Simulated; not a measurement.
**BP (F-43m): V_B, q = −1**

Aim: the structure, spin and electronic states of V_B in BP (F-43m) with charge −1. The model is a cell of 54 host atoms with 1 B taken out.

Main program and level: unnamed code; plane-wave PAW DFT, r2SCAN; relaxation and single points of a defect supercell at fixed charge in a uniform background.

### 1. The structure

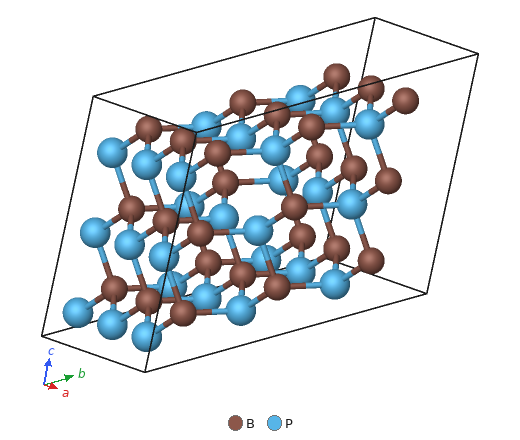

The cell as given, slightly off an axis (boron brown, phosphorus blue).

The cell holds 53 atoms: 26 B and 27 P. Cell: a = 9.767 Å, b = 9.767 Å, c = 9.767 Å, α = 60.0°, β = 60.0°, γ = 60.0°. It derives from BP (space group F-43m). Nearest the centre at fractional (0.667, 0.333, 0.667): P40 at 1.99 Å, P22 at 1.99 Å, P24 at 1.99 Å, P28 at 1.99 Å, B9 at 3.26 Å, B25 at 3.26 Å, B29 at 3.26 Å, B5 at 3.26 Å. The cell carries charge −1.

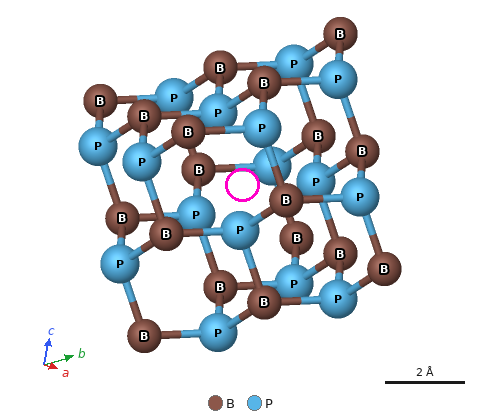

The atoms within 5 Å of the centre. A ring marks the centre wherever it is empty.

The host's dielectric constants go in as inputs: 9.31 for the electrons alone, 9.42 with the ions, computed on the host (DFPT, PBEsol, on the r2SCAN cell), and a cell off the functional's own equilibrium shifts the ionic part.

The relaxed host is scaled by +1.5 % along all axes; the dielectric constants are those of the unstrained host.

The cell's shortest repeat is 9.8 Å.

The run is spin-polarised, with the moment locked to 2 μB.

### 2. Geometry, r2SCAN

Random displacements of about 0.05 Å break the site symmetry at the start, so that the relaxation can reach a distorted minimum if there is one. Forces are taken on a 2×2×2 shifted mesh. The cell holds 1 electron more than the neutral one, with a uniform background that keeps it neutral on the whole. The moment is locked at 2 μB to get this spin state; other moments, where tried, are runs of their own.

Contents of qm1_M2.relax/input.yaml:

```yaml
crystal:
  lattice:
    - [0.0, 6.90662457, 6.90662457]
    - [6.90662457, 0.0, 6.90662457]
    - [6.90662457, 6.90662457, 0.0]
  atoms:
    - { symbol: B, position: [0.0, 0.0, 0.0] }
    - { symbol: P, position: [0.25, 0.25, 0.25] }
    - { symbol: B, position: [0.0, 0.0, 0.33333333] }
    - { symbol: P, position: [0.25, 0.25, 0.58333333] }
    - { symbol: B, position: [0.0, 0.0, 0.66666667] }
    - { symbol: P, position: [0.25, 0.25, 0.91666667] }
    - { symbol: B, position: [0.0, 0.33333333, 0.0] }
    - { symbol: P, position: [0.25, 0.58333333, 0.25] }
    - { symbol: B, position: [0.0, 0.33333333, 0.33333333] }
    - { symbol: P, position: [0.25, 0.58333333, 0.58333333] }
    - { symbol: B, position: [0.0, 0.33333333, 0.66666667] }
    - { symbol: P, position: [0.25, 0.58333333, 0.91666667] }
    - { symbol: B, position: [0.0, 0.66666667, 0.0] }
    - { symbol: P, position: [0.25, 0.91666667, 0.25] }
    - { symbol: B, position: [0.0, 0.66666667, 0.33333333] }
    - { symbol: P, position: [0.25, 0.91666667, 0.58333333] }
    - { symbol: B, position: [0.0, 0.66666667, 0.66666667] }
    - { symbol: P, position: [0.25, 0.91666667, 0.91666667] }
    - { symbol: B, position: [0.33333333, 0.0, 0.0] }
    - { symbol: P, position: [0.58333333, 0.25, 0.25] }
    - { symbol: B, position: [0.33333333, 0.0, 0.33333333] }
    - { symbol: P, position: [0.58333333, 0.25, 0.58333333] }
    - { symbol: B, position: [0.33333333, 0.0, 0.66666667] }
    - { symbol: P, position: [0.58333333, 0.25, 0.91666667] }
    - { symbol: B, position: [0.33333333, 0.33333333, 0.0] }
    - { symbol: P, position: [0.58333333, 0.58333333, 0.25] }
    - { symbol: B, position: [0.33333333, 0.33333333, 0.33333333] }
    - { symbol: P, position: [0.58333333, 0.58333333, 0.58333333] }
    - { symbol: B, position: [0.33333333, 0.33333333, 0.66666667] }
    - { symbol: P, position: [0.58333333, 0.58333333, 0.91666667] }
    - { symbol: B, position: [0.33333333, 0.66666667, 0.0] }
    - { symbol: P, position: [0.58333333, 0.91666667, 0.25] }
    - { symbol: B, position: [0.33333333, 0.66666667, 0.33333333] }
    - { symbol: P, position: [0.58333333, 0.91666667, 0.58333333] }
    - { symbol: B, position: [0.33333333, 0.66666667, 0.66666667] }
    - { symbol: P, position: [0.58333333, 0.91666667, 0.91666667] }
    - { symbol: B, position: [0.66666667, 0.0, 0.0] }
    - { symbol: P, position: [0.91666667, 0.25, 0.25] }
    - { symbol: B, position: [0.66666667, 0.0, 0.33333333] }
    - { symbol: P, position: [0.91666667, 0.25, 0.58333333] }
    - { symbol: B, position: [0.66666667, 0.0, 0.66666667] }
    - { symbol: P, position: [0.91666667, 0.25, 0.91666667] }
    - { symbol: B, position: [0.66666667, 0.33333333, 0.0] }
    - { symbol: P, position: [0.91666667, 0.58333333, 0.25] }
    - { symbol: B, position: [0.66666667, 0.33333333, 0.33333333] }
    - { symbol: P, position: [0.91666667, 0.58333333, 0.58333333] }
    - { symbol: P, position: [0.91666667, 0.58333333, 0.91666667] }
    - { symbol: B, position: [0.66666667, 0.66666667, 0.0] }
    - { symbol: P, position: [0.91666667, 0.91666667, 0.25] }
    - { symbol: B, position: [0.66666667, 0.66666667, 0.33333333] }
    - { symbol: P, position: [0.91666667, 0.91666667, 0.58333333] }
    - { symbol: B, position: [0.66666667, 0.66666667, 0.66666667] }
    - { symbol: P, position: [0.91666667, 0.91666667, 0.91666667] }
  host:
    repeats: [3, 3, 3]
    atoms:
      - { symbol: B, position: [0.0, 0.0, 0.0] }
      - { symbol: P, position: [0.75, 0.75, 0.75] }
total_charge: -1
basis:
  ecutwfc: 500
  xc_grid: 2
hamiltonian:
  xc: r2scan
  pseudopotentials: { kind: paw, paw: { folder: soft_1 } }
kpoints:
  mp_grid: { grid: [2, 2, 2], shift: [0.5, 0.5, 0.5] }
magnetization:
  spin_polarized: true
  initial_magnetization: 2
  spin_locking: { lock_magnetization: hard }
scf:
  occupations: { method: fixed }
  max_iter: 100
output:
  forces: true
  charged_corrections:
    epsilon: 9.31
    static_epsilon: 9.42
    defect_position: [0.666667, 0.333333, 0.666667]
relax:
  f_tol: 0.02
  max_steps: 80
  random_displacement: { amplitude: 0.05, seed: 6619 }
checkpoint:
  write: "../qm1_M2.relax.run"
  compress: false
  write_wavefunctions: true
  write_every: 100000
```

Launch:

```
> dft run input.yaml --threads 4 --pin off --max-ram 7536MiB --backend cpu --events-out ev --progress --plain --runs-dir out
```

Numbers of over 12 decimals in the logs are rounded to 6 here.

What it wrote:

```text
[... repeated set-up lines and file paths are left out, and long positions are rounded to six places ...]
Warning: This run holds its total moment fixed (magnetization.spin_locking.lock_magnetization: hard) and mixes its density by anderson or broyden (scf.mixing.algorithm, typed or taken by auto). [...]
Engine: dft, aarch64-unknown-linux-gnu
Pseudopotentials: kind: paw
Pseudopotential: B, paw, valence charge 3, recommended cutoff 500 eV (meta_gga), soft_1/B.paw
Pseudopotential: P, paw, valence charge 5, recommended cutoff 500 eV (meta_gga), soft_1/P.paw
Functional definition: r2SCAN
  parameter k0 = 0.174
  parameter k1 = 0.065
  parameter a1 = 4.9479
  exchange = r2scan_x(k0 = k0, k1 = k1, a1 = a1)
  correlation = r2scan_c
Crystal: 53 atoms, lattice volume = 658.912 Å³
Basis set: ecut = 500 eV, 16625 PW (Γ), exchange–correlation on 144×144×144 points (8 copies of the dense FFT grid, shifted against one another)
Bands: 161, of which v1, the nominal top of the filled ones, is band 107 counted from 1 (106 counted from 0)
Symmetry: 1 space group operations
k-points: 4 of 8 (time reversal used)
Non-local potential: B, projectors of the file, l = 0: 2, l = 1: 2, l = 2: 1
Non-local potential: P, projectors of the file, l = 0: 2, l = 1: 2, l = 2: 1
PAW form: soft (Blöchl's): semilocal exchange-correlation on the pseudo side does not see the compensation charge
PAW frozen core: B, regenerated for the run's functional (the file was generated under x = pbe(κ = 0.804, μ = 0.219515), c = pbe(β = 0.066725))
PAW frozen core: P, regenerated for the run's functional (the file was generated under x = pbe(κ = 0.804, μ = 0.219515), c = pbe(β = 0.066725))
PAW one-centre angular grid: B, 302 points (default); XC on 223 of its mesh's 2233 points in the sphere
PAW one-centre angular grid: P, 302 points (default); XC on 160 Gauss nodes
Initial density: superposition of atomic densities (chi_scale 0.1, normalization cell)
Starting moments: Σ|m| = 2 μB on 53 of 53 sites
Initial wavefunctions: pseudopotential atomic-orbital guess
Functional: x = r2scan, c = r2scan; τ floored in thin density (d = 2e-4 eV/Å³)
SCF iter   1: F=—  HF=-24586.616966 eV  |F-HF|=—  |Δ(HF+E_count)|=         —  Δρ=3.87e-2 (↑3.85e-2 ↓3.87e-2)  dr2=4.19e1  dr2_τ=1.22e0  dr2_m=1.12e-1  M=2.000 μB ∫|m|=2.005 μB  β_m=1.20  ethr=3.10e-3  ⟨swp⟩=5.8  Hψ=4715  notcnv=0  defer=390
preconditioner: auto → Resta (q_TF=auto, 2.262 Å⁻¹)  ε∞=4.5  [insulator: Δε(μ)=0.208 eV  Ē_g=11.308 eV  n_scr=136 (ndim 8)  ℏωp=21.2 eV  f_vac=0.000  ε∞_Penn≈4.5]
spin=Collinear: Resta preconditioning applied to the charge; magnetization (m = ρ↑ − ρ↓) channel mixes plain (no charge-response kernel on spin).
SCF iter   2: F=—  HF=-24581.536798 eV  |F-HF|=—  |Δ(HF+E_count)|=    5.08e0  Δρ=2.66e-2 (↑2.66e-2 ↓2.66e-2)  dr2=1.87e1  dr2_τ=3.93e-2  dr2_m=1.58e-3  M=2.000 μB ∫|m|=2.070 μB  β_m=1.20  ethr=3.10e-3  ⟨swp⟩=2.0  Hψ=2020  notcnv=0  defer=402  κ⁻¹=1.0e0(r=1)
SCF iter   3: F=—  HF=-24579.024925 eV  |F-HF|=—  |Δ(HF+E_count)|=    2.51e0  Δρ=9.94e-3 (↑9.80e-3 ↓9.94e-3)  dr2=2.31e0  dr2_τ=8.79e-3  dr2_m=1.68e-3  M=2.000 μB ∫|m|=2.118 μB  β_m=1.20  ethr=3.10e-3  ⟨swp⟩=2.0  Hψ=1810  notcnv=0  defer=399  κ⁻¹=6.8e-2(r=2)
SCF iter   4: F=—  HF=-24578.975491 eV  |F-HF|=—  |Δ(HF+E_count)|=   4.94e-2  Δρ=4.85e-3 (↑4.85e-3 ↓4.83e-3)  dr2=6.44e-1  dr2_τ=1.77e-3  dr2_m=2.37e-4  M=2.000 μB ∫|m|=2.115 μB  β_m=1.20  ethr=1.08e-3  ⟨swp⟩=2.6  Hψ=1536  notcnv=0  defer=414  κ⁻¹=7.8e-3(r=3)
SCF iter   5: F=—  HF=-24578.951233 eV  |F-HF|=—  |Δ(HF+E_count)|=   2.43e-2  Δρ=9.65e-4 (↑9.65e-4 ↓9.13e-4)  dr2=1.28e-2  dr2_τ=4.07e-4  dr2_m=5.85e-4  M=2.000 μB ∫|m|=2.096 μB  β_m=1.20  ethr=3.01e-4  ⟨swp⟩=2.9  Hψ=2047  notcnv=0  defer=415  κ⁻¹=3.1e-4(r=4)
SCF iter   6: F=—  HF=-24578.956724 eV  |F-HF|=—  |Δ(HF+E_count)|=   5.49e-3  Δρ=6.82e-4 (↑6.82e-4 ↓6.80e-4)  dr2=6.59e-3  dr2_τ=1.66e-4  dr2_m=1.43e-5  M=2.000 μB ∫|m|=2.092 μB  β_m=1.20  ethr=5.98e-6  ⟨swp⟩=2.9  Hψ=1711  notcnv=0  defer=416  κ⁻¹=1.0e-4(r=5)
SCF iter   7: F=—  HF=-24578.959859 eV  |F-HF|=—  |Δ(HF+E_count)|=   3.14e-3  Δρ=2.61e-4 (↑2.41e-4 ↓2.61e-4)  dr2=7.88e-4  dr2_τ=1.71e-5  dr2_m=3.18e-5  M=2.000 μB ∫|m|=2.089 μB  β_m=1.20  ethr=3.08e-6  ⟨swp⟩=2.5  Hψ=2006  notcnv=0  defer=416  κ⁻¹=2.5e-5(r=6)
SCF iter   8: F=—  HF=-24578.960593 eV  |F-HF|=—  |Δ(HF+E_count)|=   7.34e-4  Δρ=8.44e-5 (↑8.09e-5 ↓8.44e-5)  dr2=1.51e-4  dr2_τ=8.58e-7  dr2_m=1.61e-6  M=2.000 μB ∫|m|=2.088 μB  β_m=1.20  ethr=3.68e-7  ⟨swp⟩=2.2  Hψ=1637  notcnv=0  defer=416  κ⁻¹=4.9e-6(r=7)
SCF iter   9: F=—  HF=-24578.960643 eV  |F-HF|=—  |Δ(HF+E_count)|=   4.97e-5  Δρ=2.77e-5 (↑2.77e-5 ↓2.66e-5)  dr2=1.87e-5  dr2_τ=3.01e-7  dr2_m=3.71e-7  M=2.000 μB ∫|m|=2.089 μB  β_m=1.20  ethr=7.08e-8  ⟨swp⟩=2.9  Hψ=1843  notcnv=0  defer=416  κ⁻¹=1.2e-6(r=8)
SCF iter  10: F=—  HF=-24578.960643 eV  |F-HF|=—  |Δ(HF+E_count)|=   3.95e-7  Δρ=1.19e-5 (↑1.19e-5 ↓1.02e-5)  dr2=2.19e-6  dr2_τ=1.27e-7  dr2_m=6.73e-8  M=2.000 μB ∫|m|=2.089 μB  β_m=1.20  ethr=4.67e-9  ⟨swp⟩=5.0  Hψ=3490  notcnv=0  κ⁻¹=2.7e-7(r=8)
SCF iter  11: F=-24578.960641 eV  HF=-24578.960642 eV  |F-HF|=4.28e-7  |Δ(HF+E_count)|=   1.16e-6  Δρ=6.24e-6 (↑6.20e-6 ↓6.24e-6)  dr2=6.15e-7  dr2_τ=4.72e-8  dr2_m=1.00e-8  M=2.000 μB ∫|m|=2.089 μB  ethr=1.02e-9  ⟨swp⟩=4.0  Hψ=2811  notcnv=0
SCF 1 converged in 11 iterations: F = -24578.960641 eV  dr2 = 6.15e-7
  greatest PAW one-centre occupation: 0.791 electrons in one spin orbital (limit 2), on the P atom at site 39 (counted from 0), in its partial waves of l = 0
relax step   1: F+E_penalty+E_count = -24578.96064143 eV  Δ(F+E_penalty+E_count) = +0.000e0 eV  max|allowed force component| = 1.798e0 eV/Å  Δτ_max = 0.0000 Å  (11 SCF iters, dr2 threshold 1.00e-5 eV, accepted)
[... the SCF cycles and remarks between the steps are left out from here to the last step ...]
relax step   2: F+E_penalty+E_count = -24580.01186871 eV  Δ(F+E_penalty+E_count) = -1.051e0 eV  max|allowed force component| = 9.866e-1 eV/Å  Δτ_max = 0.0826 Å  (7 SCF iters, dr2 threshold 1.00e-4 eV, accepted)
relax step   3: F+E_penalty+E_count = -24580.33404660 eV  Δ(F+E_penalty+E_count) = -3.222e-1 eV  max|allowed force component| = 4.326e-2 eV/Å  Δτ_max = 0.0429 Å  (6 SCF iters, dr2 threshold 6.08e-5 eV, accepted)
relax step   4: F+E_penalty+E_count = -24580.33405221 eV  Δ(F+E_penalty+E_count) = -5.616e-6 eV  max|allowed force component| = 4.303e-2 eV/Å  Δτ_max = 0.0000 Å  (6 SCF iters, accepted)
[...]
SCF iter   3: F=—  HF=-24580.334631 eV  |F-HF|=—  |Δ(HF+E_count)|=   1.27e-5  Δρ=7.35e-5 (↑7.33e-5 ↓7.35e-5)  dr2=9.89e-5  dr2_τ=2.86e-7  dr2_m=2.12e-7  M=2.000 μB ∫|m|=2.094 μB  β_m=1.20  ethr=1.62e-7  ⟨swp⟩=2.5  Hψ=1715  notcnv=0  defer=415  κ⁻¹=2.2e-1(r=2)
SCF iter   4: F=—  HF=-24580.334439 eV  |F-HF|=—  |Δ(HF+E_count)|=   1.92e-4  Δρ=2.23e-5 (↑2.12e-5 ↓2.23e-5)  dr2=9.45e-6  dr2_τ=3.46e-8  dr2_m=2.28e-7  M=2.000 μB ∫|m|=2.094 μB  β_m=1.20  ethr=4.62e-8  ⟨swp⟩=2.4  Hψ=1788  notcnv=0  defer=414  κ⁻¹=1.1e-2(r=3)
SCF iter   5: F=—  HF=-24580.334442 eV  |F-HF|=—  |Δ(HF+E_count)|=   3.22e-6  Δρ=1.03e-5 (↑1.03e-5 ↓9.42e-6)  dr2=2.13e-6  dr2_τ=1.13e-8  dr2_m=3.33e-8  M=2.000 μB ∫|m|=2.094 μB  β_m=1.20  ethr=4.42e-9  ⟨swp⟩=3.0  Hψ=1723  notcnv=0  defer=414  κ⁻¹=4.2e-3(r=4)
SCF iter   6: F=—  HF=-24580.334442 eV  |F-HF|=—  |Δ(HF+E_count)|=   4.91e-7  Δρ=4.22e-6 (↑4.22e-6 ↓3.93e-6)  dr2=3.26e-7  dr2_τ=2.46e-9  dr2_m=1.72e-8  M=2.000 μB ∫|m|=2.094 μB  β_m=1.20  ethr=9.95e-10  ⟨swp⟩=2.8  Hψ=1931  notcnv=0  defer=414  κ⁻¹=9.0e-4(r=5)
SCF iter   7: F=—  HF=-24580.334443 eV  |F-HF|=—  |Δ(HF+E_count)|=   1.99e-7  Δρ=1.89e-6 (↑1.75e-6 ↓1.89e-6)  dr2=9.04e-8  dr2_τ=4.05e-10  dr2_m=5.73e-10  M=2.000 μB ∫|m|=2.094 μB  β_m=1.20  ethr=4.67e-11  ⟨swp⟩=5.6  Hψ=3987  notcnv=0  κ⁻¹=7.4e-5(r=6)
SCF iter   8: F=-24580.334443 eV  HF=-24580.334443 eV  |F-HF|=9.05e-9  |Δ(HF+E_count)|=   3.33e-8  Δρ=8.66e-7 (↑8.41e-7 ↓8.66e-7)  dr2=1.38e-8  dr2_τ=1.58e-10  dr2_m=5.15e-10  M=2.000 μB ∫|m|=2.094 μB  ethr=4.23e-11  ⟨swp⟩=4.8  Hψ=3310  notcnv=0
SCF 6 converged in 8 iterations: F = -24580.334443 eV  dr2 = 1.38e-8
relax step   6: F+E_penalty+E_count = -24580.33444266 eV  Δ(F+E_penalty+E_count) = -3.904e-4 eV  max|allowed force component| = 1.524e-2 eV/Å  Δτ_max = 0.0078 Å  (8 SCF iters, accepted)
NSCF: frozen V_eff on 4 k-points
the band table was solved once a step of the walk had ended and its energy, with any forces and stress, was formed, with the checks that follow a solve (7953 applications of the Hamiltonian). They found nothing against the state; [...]
iter 1 solved again at ethr=6.45e-12 eV; its pass at ethr=3.10e-3 eV (dr2=1.38e-8 eV) is discarded
SCF iter   1: F=—  HF=-24580.334443 eV  |F-HF|=—  |Δ(HF+E_count)|=         —  Δρ=8.65e-7 (↑8.40e-7 ↓8.65e-7)  dr2=1.38e-8  dr2_τ=1.57e-10  dr2_m=5.11e-10  M=2.000 μB ∫|m|=2.094 μB  β_m=1.20  ethr=6.45e-12  ⟨swp⟩=1.0  Hψ=3600  notcnv=0
SCF iter   2: F=-24580.334443 eV  HF=-24580.334443 eV  |F-HF|=5.41e-9  |Δ(HF+E_count)|=   5.75e-9  Δρ=6.33e-7 (↑6.09e-7 ↓6.33e-7)  dr2=8.00e-9  dr2_τ=4.55e-11  dr2_m=5.77e-11  M=2.000 μB ∫|m|=2.094 μB  ethr=6.44e-12  ⟨swp⟩=3.5  Hψ=2683  notcnv=0
SCF 7 converged in 2 iterations: F = -24580.334443 eV  dr2 = 8.00e-9
NSCF: frozen V_eff on 4 k-points
the band table was solved once a step of the walk had ended and its energy, with any forces and stress, was formed, with the checks that follow a solve (4914 applications of the Hamiltonian). They found nothing against the state; [...]
SCF converged after 2 iterations
Stability not checked: this state was not tested for a lower state beside it, because the mixer in use, unlike msr1, does not test its closes by its own steps (another_mixer; see scf.mixing.algorithm and scf.lower_state_search)
Magnetization: 2.0000 μB (108.0000 up, 106.0000 down)
Absolute magnetization: 2.0961 μB (∫|ρ↑−ρ↓|, with the PAW one-centre terms)
Spin contamination: 0.0115 ħ² per cell (⟨S²⟩ above its minimum at these occupations)
Per-site moments (μB) at R_I (Å): [(-0.000321116, 0.822668), (0.024321, 0.821499), (-0.000356899, 0.822621), [... 50 left out ...]
Free energy (F): -24580.334443 eV
Harris-Foulkes:  -24580.334443 eV  (|F-HF|=5.41e-9)
Internal energy: -24580.334443 eV  (E = F + TS)
E sigma→0 (E₀):  -24580.334443 eV
Fermi energy:    9.052585 (↑ 9.006069, ↓ 9.052585) eV
--- Per-component energies (eV) ---
  E_band       = 393.139096
  E_kinetic    = 3161.289765
  E_local      = -1788.687658  (includes V_loc(G=0)·N_el)
  E_nonlocal   = 1042.019136
  E_hartree    = 501.223355
  E_xc         = -2695.486982
  E_vxc        = -2883.063372  (∫ρ·V_xc dr)
  E_paw        = -17350.467015  (= ΣΔE_a)
  E_vpaw       = -271.974482  (= ΣTr[D̂ρ^β])
  E_aug_tail   = 0.000002  (compensation charges beyond the density's cutoff)
  E_vtau       = 131.108905  (kinetic-family band-sum trace: ∫τ·v_τ [+ j·A + Jᵃ·Aᵃ] dr)
  E_ewald      = -7447.292807
  E_core_change = -2.932238  (= ΣΔE_core)
  E_smearing   = -0.000000  (= −TS)
  E_closure    = 0.000000  (closes the sum)
  E_deformation_potential = -15.330635  (in the stress; not in F)
  Σ components = -24580.334443   (vs F -24580.334443, Δ=0.00e0)
--- Forces (eV/Å), atoms counted from 1 ---
  atom   1  B     -0.00117743     0.00132771    -0.00556495
  atom   2  P     -0.00075504    -0.01002333     0.00434186
  [... 2 atoms left out ...]
  atom   5  B     -0.00114267    -0.00886997     0.00766875
  [... 5 atoms left out ...]
  atom  11  B     -0.00412251    -0.00233251     0.00034521
  [... 10 atoms left out ...]
  atom  22  P     -0.00318799     0.00077496     0.00499997
  [... 1 atom left out ...]
  atom  24  P     -0.00371485    -0.00442097    -0.00061401
  atom  25  B      0.00289093     0.00924264     0.00303998
  [... 2 atoms left out ...]
  atom  28  P     -0.00177299     0.00494781    -0.00274309
  [... 8 atoms left out ...]
  atom  37  B      0.00362857     0.00152011     0.00516163
  [... 2 atoms left out ...]
  atom  40  P      0.01137846     0.00324087    -0.00071335
  [... 2 atoms left out ...]
  atom  43  B     -0.00129916    -0.00253600    -0.01088742
  [... 8 atoms left out ...]
  atom  52  B     -0.00394971    -0.01055361    -0.00131810
  [... 1 atom left out ...]
  max |Σ_I F_I| component: 5.63e-3 eV/Å
--- Charged-cell corrections in eV (Makov–Payne, q = -1.000 e, ε = 9.420) ---
  F (periodic)     = -24580.334443  (uncorrected; the corrections below are reported, never added to it)
  E_corr1          = +0.253689  (monopole, q²α_M/2εL)
  F Makov-Payne    = -24580.080754  (F + E_corr1; no measured alignment; for a localised charge, not one spread in a band: unchecked)
  no potential alignment in this run, which stands beside a crystal: run the host's input off dft write-host-input, and read the two finished runs by dft place-levels (neither reads a slab, a wire or a sheet, whose cell leaves a vacuum)
--- Band table (eV; the first three rows and the last of 8) ---
  k-point 0 ↑: bands = ["-7.3035", "-6.3176", "-5.7144", "-5.7141", [... 153 left out ...] "14.5944", "14.5947", "14.8936", "14.8939"]
  k-point 1 ↑: bands = ["-6.9809", "-6.6382", "-6.3108", "-6.0151", [... 153 left out ...] "14.6041", "14.7106", "14.8450", "14.8681"]
  [... further k-points left out ...]
--- Relaxed structure (6 steps of the walk, 5 accepted, 0 SCFs on fresh bases) ---
  F+E_penalty+E_count = -24580.33444266 eV   max|allowed force component| = 1.524e-2 eV/Å
  atoms:
    - { symbol: B, position: [0.000368, -0.000341, -0.000475] }
    - { symbol: P, position: [0.250278, 0.249614, 0.249481] }
    [... 2 atoms left out ...]
    - { symbol: B, position: [0.000670, 0.000829, 0.665706] }
    [... 5 atoms left out ...]
    - { symbol: B, position: [0.000765, 0.331870, 0.665501] }
    [... 10 atoms left out ...]
    - { symbol: P, position: [0.582277, 0.247775, 0.581476] }
    [... 1 atom left out ...]
    - { symbol: P, position: [0.582916, 0.248430, 0.919515] }
    - { symbol: B, position: [0.335388, 0.331951, -0.000236] }
    [... 2 atoms left out ...]
    - { symbol: P, position: [0.582895, 0.585835, 0.582089] }
    [... 8 atoms left out ...]
    - { symbol: B, position: [0.666412, 0.000912, -0.000150] }
    [... 2 atoms left out ...]
    - { symbol: P, position: [0.920365, 0.248357, 0.582001] }
    [... 2 atoms left out ...]
    - { symbol: B, position: [0.666402, 0.331939, -9.151849442634585e-5] }
    [... 8 atoms left out ...]
    - { symbol: B, position: [0.666388, 0.666250, 0.665604] }
    [... 1 atom left out ...]
```

Wall time 6.3 min (4 threads of Arm Neoverse V1, shared host); peak memory 3.6 GiB; 25 min of CPU time.

(Part 1 of 2 ends here.)

[Logs are printed without paths, hosts, clocks, repeated set-up lines and the standing remarks that a program may print on its own settings, such as how far it seeks lower states.]

[Hosts, paths, dates, database ids (printed as entryN), source tags and the programs' standing remarks are cut or masked in the printed files.]

[A defect's name tells the site on which it was built; relaxed atoms can leave that site.]

[For some hosts the program warned that the k-mesh of the response run may be too coarse for force constants and the static dielectric constant; such warnings are not shown here.]
